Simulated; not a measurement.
# The crystal structure of LaPtGe

LaPtGe (space group I4₁md, No. 109), with a = 4.205 Å and c = 14.822 Å. Cell and atoms were relaxed with LDA.

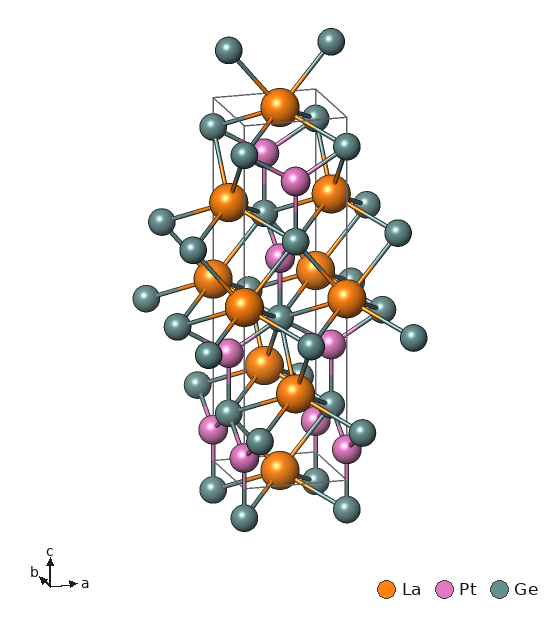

Thin lines mark the conventional cell. Atoms beyond the cell are drawn where they complete the neighbours of those inside.

## Exercises

1. By how many Ge atoms is La surrounded, and in which shape?
2. By how many Ge atoms is Pt surrounded, and in which shape?
3. And seen from Ge: to which atoms is it bound?

## Answers

1. Six Ge, at the corners of a trigonal prism, 3.21–3.27 Å away.
2. Three Ge, in a flat triangle, 2.44–2.46 Å away.
3. To six La and three Pt.

Cost of the run (cell relaxation, LDA, spin-orbit, LaGePt, 6 atoms, k-mesh 10×10×10, cutoff 420 eV): 22 min of wall time on 4 threads of Arm Neoverse V1, shared host.
